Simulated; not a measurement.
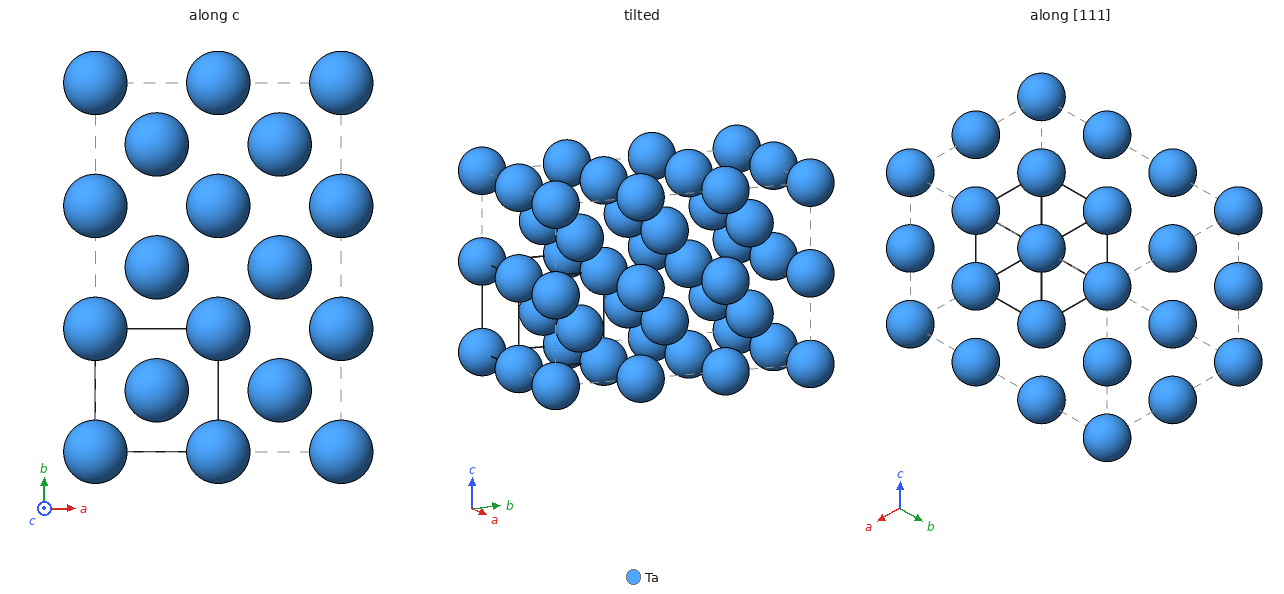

Crystal structure, spheres-only style, seen along the c axis, slightly off an axis and along [111]. 2×3×2 cells are drawn; the solid outline is the conventional unit cell. Cell: a = 3.285 Å, b = 3.285 Å, c = 3.285 Å, α = 90.00°, β = 90.00°, γ = 90.00°.

Give a description of the structure.

The element is tantalum. Symmetry: Im-3m (No. 229), body-centred cubic lattice. Type of structure: body-centred cubic (W type). The cell holds two atoms. Each Ta has eight Ta in a cubic arrangement at about 2.8 Å. Not all metal-metal contacts are counted.

The cell started as a structure as deposited in the Crystallography Open Database. The cell was then strained or its atoms displaced on purpose. The program was used for an electronic-structure calculation on it.

At this level of theory the cell isn't at rest (compressed, at 7 GPa), so its distances can differ from those at equilibrium, the more so the softer the solid.

Cost: the PBE elastic-constant run behind this took 57 s (wall time) on one thread of AMD EPYC 7R43 (Zen 3), with a peak memory of 0.57 GiB. The host was shared with other jobs. The program was a development build.
